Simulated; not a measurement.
# Run report: C, single-point calculation (part 1 of 2)

C (slab, 23 atoms in the cell), computed with DFT PBE, scalar-relativistic, plane waves, PAW, no spin polarisation.

The structure derives from a Materials Project entry. It belongs to a series of runs on one base structure; here: C vacancy. Figures and captions count atoms from 1; the log counts them from 0 in places.

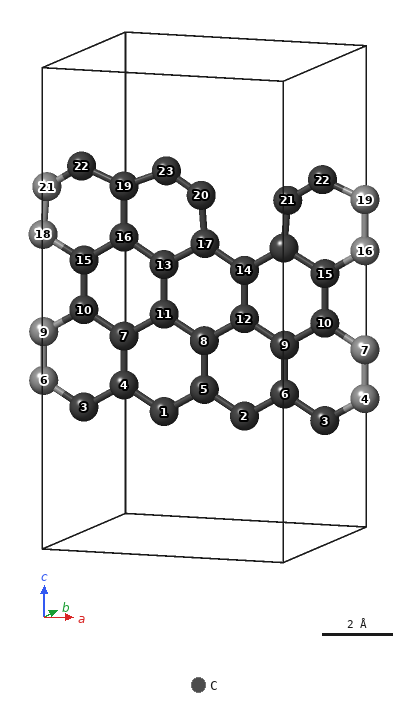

**Figure 1.** The structure (ball-and-stick view of the cell of the calculation, with the vacuum cut short, seen slightly off an axis; neighbours outside the cell are drawn fainter; atoms are numbered from 1 in the order of the input). An atom can appear more than once, as a periodic image. Near neighbours in the periodic cell (some may lie outside the picture): C has 2 C at 1.25 to 1.42 Å; C has 3 C at 1.39 to 1.49 Å.

The input
```yaml
crystal:
  lattice:
    - [7.36851048, 0.0, 0.0]
    - [0.0, 8.52380336, 0.0]
    - [0.0, 0.0, 25.0903524755]
  atoms:
    - { symbol: C, position: [0.3333333333, 0.0, 0.3587036096] }
    - { symbol: C, position: [0.6666666667, 0.0, 0.3587036096] }
    - { symbol: C, position: [1.0, 0.0, 0.3587036096] }
    - { symbol: C, position: [0.1666666667, 0.0, 0.3869628897] }
    - { symbol: C, position: [0.5, 0.0, 0.3869628897] }
    - { symbol: C, position: [0.8333333333, 0.0, 0.3869628897] }
    - { symbol: C, position: [0.1666666667, 0.0, 0.4434814399] }
    - { symbol: C, position: [0.5, 0.0, 0.4434814399] }
    - { symbol: C, position: [0.8333333333, 0.0, 0.4434814399] }
    - { symbol: C, position: [0.0, 0.0, 0.4717407199] }
    - { symbol: C, position: [0.3333333333, 0.0, 0.4717407199] }
    - { symbol: C, position: [0.6666666667, 0.0, 0.4717407199] }
    - { symbol: C, position: [0.3326228727, 0.0, 0.529206278] }
    - { symbol: C, position: [0.6666666667, 0.0, 0.5277076354] }
    - { symbol: C, position: [1.0007104607, 0.0, 0.529206278] }
    - { symbol: C, position: [0.1666666667, 0.0, 0.558390183] }
    - { symbol: C, position: [0.5027190981, 0.0, 0.5562882943] }
    - { symbol: C, position: [0.8306142352, 0.0, 0.5562882943] }
    - { symbol: C, position: [0.1666666667, 0.0, 0.6176796231] }
    - { symbol: C, position: [0.4870392743, 0.0, 0.6118592979] }
    - { symbol: C, position: [0.8462940591, 0.0, 0.6118592979] }
    - { symbol: C, position: [-0.0093668948, 0.0, 0.638062897] }
    - { symbol: C, position: [0.3427002281, 0.0, 0.638062897] }
basis:
  ecutwfc: 600.0
  fft_grid_basis: typed
kpoints:
  mp_grid: { grid: [8, 7, 1] }
hamiltonian:
  xc: pbe
  pseudopotentials: { kind: paw }
scf:
  occupations: { method: gaussian, width: 0.1 }
output:
  forces: true
  eigenvalues: true
  band_densities:
    - { e_range: [-2.0, -1.0] }
    - { e_range: [-1.0, -0.5] }
    - { e_range: [-0.5, -0.25] }
    - { e_range: [-0.25, 0.0] }
    - { e_range: [0.0, 0.25] }
    - { e_range: [0.25, 0.5] }
    - { e_range: [0.5, 1.0] }
    - { e_range: [1.0, 1.5] }
  band_residual_tolerance: 1.0e-05
  write_potential: true
  elf: true
  write_density: true
  volumetric_format: npy
efield:
  axis: 3
  dipole_correction: true
  ramp_width: 0.04
checkpoint:
  read: start.run
  write: ck
  compress: false
  write_wavefunctions: false
  write_every: 100000
```

Run on 4 threads of Arm Neoverse V2, 24 GiB of memory available, shared host.

Launched with:
```bash
dft run input.yaml --threads 4 --pin off --max-ram 8847MiB --backend cpu --events-out ev --progress --plain --runs-dir out
```

The program's output
```
Engine: dft, aarch64-unknown-linux-gnu
Pseudopotentials: kind: paw
Pseudopotential: C, paw, valence charge 4, recommended cutoff 420 eV (normal), C.paw
Functional definition: PBE
  parameter kappa = 0.804
  parameter beta = 0.06672455060314922
  exchange = pbe_x(kappa = kappa, mu = beta*pi^2/3)
  correlation = pbe_c(beta = beta)
Crystal: 23 atoms, lattice volume = 1575.868 Å³
Basis set: ecut = 600 eV, 52535 PW (Γ), exchange–correlation on 120×144×432 points (8 copies of the dense FFT grid, shifted against one another)
Bands: 69, of which v1, the nominal top of the filled ones, is band 46 counted from 1 (45 counted from 0)
Symmetry: 4 space group operations
Space group: Pmm2 (ITA 25), of the structure as read, at distance tolerance 1.2e-4 Å
k-points: 20 of 56
Non-local potential: C, projectors of the file, l = 0: 2, l = 1: 2, l = 2: 1
PAW form: soft (Blöchl's): semilocal exchange-correlation on the pseudo side does not see the compensation charge
PAW one-centre angular grid: C, 110 points (default); XC on 64 Gauss nodes
Initial density: read from a saved state, or passed on in memory by an earlier SCF of this step, an earlier step, the calling program or the single point that the run made first
Stability of the state it starts from, as read at its close in the unpolarized treatment: not read negative (Ritz values of 1 − χ₀K, real part plus size of imaginary part, from 1.0 to 1.5, by its mixing steps under the symmetry group of the SCF that read it)
Initial wavefunctions: pseudopotential atomic-orbital guess
Functional: x = pbe(κ = 0.804, μ = 0.2195149727645171), c = pbe(β = 0.06672455060314922)
iter 1 solved again at ethr=1.17e-6 eV; its pass at ethr=3.10e-3 eV (dr2=1.07e-3 eV) is discarded
SCF iter   1: F=—  HF=-5753.380921 eV  |F-HF|=—  |Δ(HF+E_count)|=         —  Δρ=1.62e-4  dr2=9.75e-4  ethr=1.17e-6  p=0.364 e·Å  D=4.18e-2 V/Å  ΔV_dip=-1.05 eV  dr2_dipole=1.41e-4  V_vac-E_F(+/−)=5.05/6.10 eV  ⟨swp⟩=7.0  Hψ=14357  notcnv=0  defer=6
efield: sawtooth ramp at fractional position 0.9800 (handed on by an earlier solve), width 0.0400; the density the first Hamiltonian is built on has a dipole p = 0.364 e·Å; the dipole correction subtracts the counter field D = 4.18e-2 V/Å, which shifts the + side's vacuum level by -1.05 eV against the − side's; the planar-averaged density in the ramp window peaks in size at 2.7e-8 e/Å³
preconditioner: auto → LDOS  [metal: Δε(μ)=0.051 eV  Ē_g=12.648 eV  σ=0.100 eV  W_gap=0.27  n_scr=118 (ndim 8)  ℏωp=9.0 eV  f_vac=0.798  D(μ)=16.60/eV (n_scr^D=74)  β→1.0]
SCF iter   2: F=—  HF=-5753.380896 eV  |F-HF|=—  |Δ(HF+E_count)|=   2.44e-5  Δρ=2.16e-4  dr2=1.17e-3  ethr=1.06e-6  p=0.359 e·Å  D=4.12e-2 V/Å  ΔV_dip=-1.03 eV  dr2_dipole=2.90e-6  V_vac-E_F(+/−)=5.07/6.10 eV  ⟨swp⟩=2.0  Hψ=2368  notcnv=0  defer=5
SCF iter   3: F=—  HF=-5753.380729 eV  |F-HF|=—  |Δ(HF+E_count)|=   1.68e-4  Δρ=5.12e-5  dr2=8.60e-5  ethr=1.06e-6  p=0.360 e·Å  D=4.13e-2 V/Å  ΔV_dip=-1.04 eV  dr2_dipole=3.74e-6  V_vac-E_F(+/−)=5.06/6.10 eV  ⟨swp⟩=2.0  Hψ=1760  notcnv=0  defer=5
SCF iter   4: F=—  HF=-5753.381006 eV  |F-HF|=—  |Δ(HF+E_count)|=   2.77e-4  Δρ=3.29e-5  dr2=3.13e-5  ethr=9.35e-8  p=0.359 e·Å  D=4.13e-2 V/Å  ΔV_dip=-1.04 eV  dr2_dipole=2.04e-6  V_vac-E_F(+/−)=5.06/6.10 eV  ⟨swp⟩=2.1  Hψ=1839  notcnv=0  defer=5
SCF iter   5: F=—  HF=-5753.381006 eV  |F-HF|=—  |Δ(HF+E_count)|=   6.18e-7  Δρ=1.42e-5  dr2=4.87e-6  ethr=3.41e-8  p=0.359 e·Å  D=4.12e-2 V/Å  ΔV_dip=-1.03 eV  dr2_dipole=1.43e-7  V_vac-E_F(+/−)=5.07/6.10 eV  ⟨swp⟩=2.5  Hψ=1720  notcnv=0  defer=5
SCF iter   6: F=—  HF=-5753.381008 eV  |F-HF|=—  |Δ(HF+E_count)|=   2.11e-6  Δρ=9.32e-6  dr2=1.61e-6  ethr=5.29e-9  p=0.359 e·Å  D=4.12e-2 V/Å  ΔV_dip=-1.03 eV  dr2_dipole=7.73e-8  V_vac-E_F(+/−)=5.07/6.10 eV  ⟨swp⟩=2.0  Hψ=1579  notcnv=0  defer=5
SCF iter   7: F=—  HF=-5753.381009 eV  |F-HF|=—  |Δ(HF+E_count)|=   1.56e-6  Δρ=6.99e-6  dr2=1.01e-6  ethr=1.75e-9  p=0.359 e·Å  D=4.12e-2 V/Å  ΔV_dip=-1.03 eV  dr2_dipole=1.59e-8  V_vac-E_F(+/−)=5.07/6.10 eV  ⟨swp⟩=1.8  Hψ=1384  notcnv=0  defer=5
SCF iter   8: F=—  HF=-5753.381009 eV  |F-HF|=—  |Δ(HF+E_count)|=   1.43e-7  Δρ=5.07e-6  dr2=5.69e-7  ethr=1.09e-9  p=0.359 e·Å  D=4.12e-2 V/Å  ΔV_dip=-1.03 eV  dr2_dipole=3.26e-9  V_vac-E_F(+/−)=5.07/6.10 eV  ⟨swp⟩=2.3  Hψ=1852  notcnv=0  defer=5
SCF iter   9: F=—  HF=-5753.381010 eV  |F-HF|=—  |Δ(HF+E_count)|=   2.63e-7  Δρ=2.26e-6  dr2=1.13e-7  ethr=6.18e-10  p=0.359 e·Å  D=4.12e-2 V/Å  ΔV_dip=-1.03 eV  dr2_dipole=1.83e-9  V_vac-E_F(+/−)=5.07/6.10 eV  ⟨swp⟩=2.2  Hψ=1720  notcnv=0  defer=5
SCF iter  10: F=-5753.381010 eV  HF=-5753.381010 eV  |F-HF|=1.24e-7  |Δ(HF+E_count)|=   2.52e-7  Δρ=1.23e-6  dr2=3.21e-8  ethr=1.09e-10  p=0.359 e·Å  D=4.12e-2 V/Å  ΔV_dip=-1.03 eV  dr2_dipole=9.99e-10  V_vac-E_F(+/−)=5.07/6.10 eV  ⟨swp⟩=37.2  Hψ=15008  notcnv=0
SCF 1 converged in 10 iterations: F = -5753.381010 eV  dr2 = 3.21e-8
  greatest PAW one-centre occupation: 0.701 electrons in one spin orbital (limit 2), on the C atom at site 1 (counted from 0), in its partial waves of l = 0
```

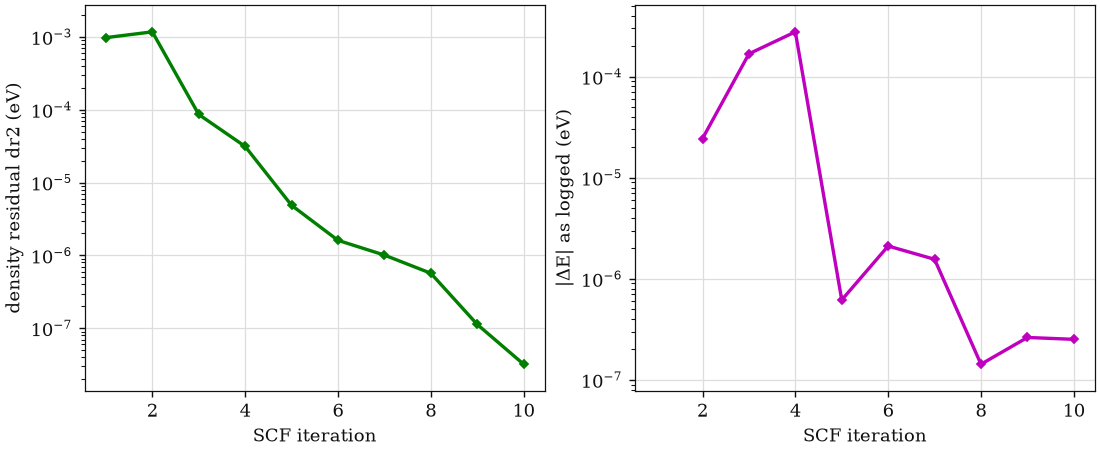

**Figure 2.** Convergence of the self-consistent field: density residual dr2 and size of the energy change against the SCF iteration. The residual falls almost steadily, with no more than small rises.

```
WARN: The output density's exchange-correlation potential varies sharply where the density is thin. Do not read a vacuum level from v_tot or v_xc, or from such a field of the output density. On a cell that repeats whose density bears no net charge and no dipole along the vacuum's axis use v_es (v_loc + v_h of the components); under efield.dipole_correction with no amplitude use v_es + v_field, which holds any external_charges[].barrier, or the levels of the report's work_function block, which leave it out; under a non-zero efield.amplitude the vacuum is tilted and has no level; on a cell that repeats and bears such a dipole with no correction it is tilted too, and efield.dipole_correction with no amplitude gives each side of its ramp a level where efield: is served; in a cell that repeats whose density bears a net charge (total_charge, or a fill off its count) it is curved and has none; of a slab under crystal.periodic whose density bears no net charge use v_es, which has a level on each side, short of where the two are joined; of another it falls or rises all the way out and has none; of a slab beside external_charges read slab_vacuum_level instead, which it has where they leave it neutral. The grid or the basis barely resolves most such structure, and the values can differ between equally converged runs; as a rule a tighter scf.convergence.dr2_threshold does not remove it. Where the density itself ripples (under the LDA too) a higher basis.ecutwfc lessens it. The files hold the spikes' plane waves up to the density's cutoff. Files: v_tot_of_output_density and the like, and their columns of v_z.tsv (output.write_potential); v_xc_of_output_density and the like, and their columns of v_comp_z.tsv (output.write_potential_components). Measured: with its Gaussian average of σ = 0.25 Å subtracted twice, the exchange-correlation potential is over 0.1 eV at 6106 of the grid points where the equally averaged density (valence and model cores) is under 1e-3 e/Å³, and 0.920 eV at the most among them, at an averaged density of 7.2e-6 e/Å³. The input density's (outcome.potential() and, of a run that writes arrays, v_tot and v_xc) is over 0.1 eV, so measured, at 7266 points of its own thin density, 1.30 eV at the most. See output.write_potential in the manual, Limitations
SCF converged after 10 iterations
Free energy (F): -5753.381010 eV
Harris-Foulkes:  -5753.381010 eV  (|F-HF|=1.24e-7)
Internal energy: -5753.298196 eV  (E = F + TS)
E sigma→0 (E₀):  -5753.339603 eV
Entropy (-TS):   -0.082814 eV (-3.601 meV/atom)
Fermi energy:    -3.866912 eV
Dipole field:    D = 0.041165 V/Å  (p = 0.358500 e·Å, saw-weighted, corrected)
Work function:   Φ+ = 5.0670 eV   Φ− = 6.0999 eV
Levels:          The Fermi level and band energies are counted from a zero that moves with the ramp; work functions are not
```

The run behind this (23 atoms in its input) took 3.3 min (wall time) on 4 threads of Arm Neoverse V2. The machine was shared, so the time is rough. The program was a development build.
